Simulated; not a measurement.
# Atoms in NaF

NaF, cubic, space group Fm3̄m (No. 225), with a = 4.595 Å. This is the relaxed structure, by r²SCAN.

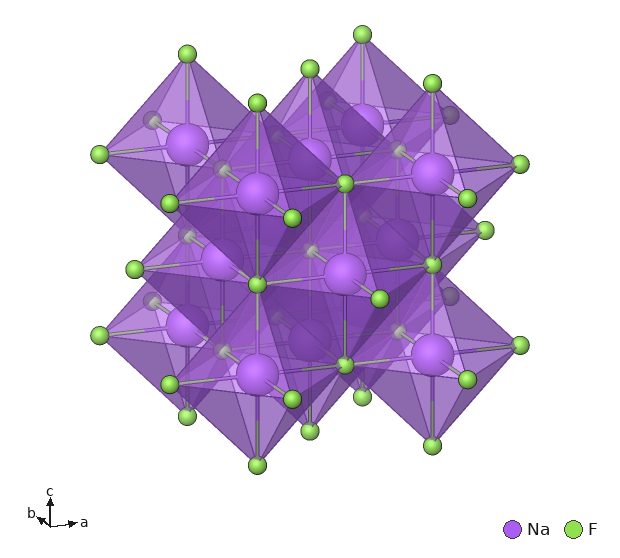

The Na atoms sit inside the shaded polyhedra. The frame is the conventional cell. Atoms beyond the cell are drawn where they complete the neighbours of those inside.

Around each Na lie six F, at the corners of a regular octahedron, 2.30 Å away. The NaF₆ octahedra share edges and corners with one another. Each F is bound to six Na. The bonds link all atoms into one three-dimensional net.

The conventional cell holds 4 formula units in 97.0 Å³, which makes a density of 2.87 g/cm³.

Measured cost: 3.3 s on 4 threads of AMD EPYC 7R43 (Zen 3), shared host (cell relaxation, r2SCAN, NaF, 2 atoms, k-mesh 10×10×10, cutoff 500 eV).
